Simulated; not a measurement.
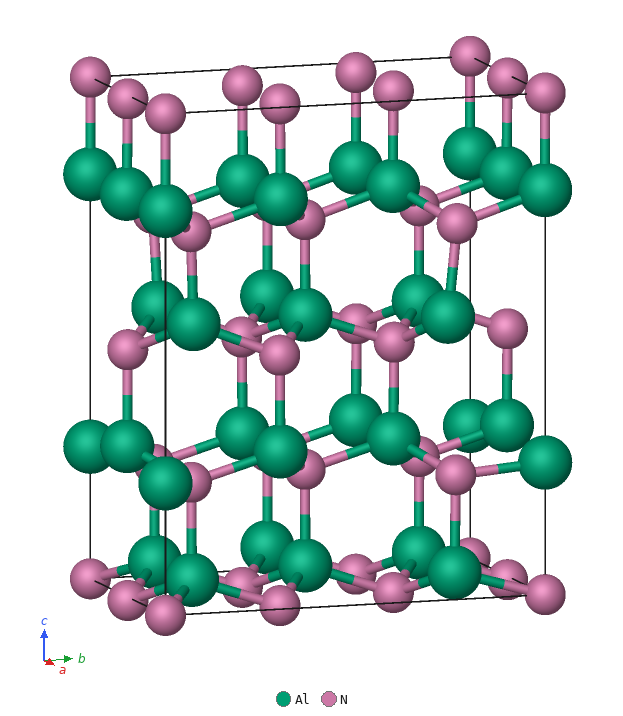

Structure drawing (ball-and-stick), viewed slightly off an axis. The cell (the run's own, in a reduced setting) is drawn as a box.

The composition is Al24N23.

### What are the neighbours of N?

Each N has four Al in a distorted tetrahedral arrangement.

### Describe the bonded network.

The bonds build a three-dimensional framework.

Origin of the cell: a structure as deposited in the Crystallography Open Database, repeated into a supercell with a point defect put in. Earlier steps of the study, as a rule a relaxation of our own, may have changed the cell and positions, so they can lie some per cent off the listed ones. It went into a calculation with the program.

At this level of theory the run's own cell isn't at rest (compressed, at 4 GPa), so its distances can differ from those at equilibrium, the more so the softer the solid.

Time and hardware: the run behind this (47 atoms in its input) took 2.6 min of wall time on 4 threads of Intel Xeon Platinum 8488C (Sapphire Rapids), with a peak memory of 3.9 GiB. The host was shared, and the program was a development build.
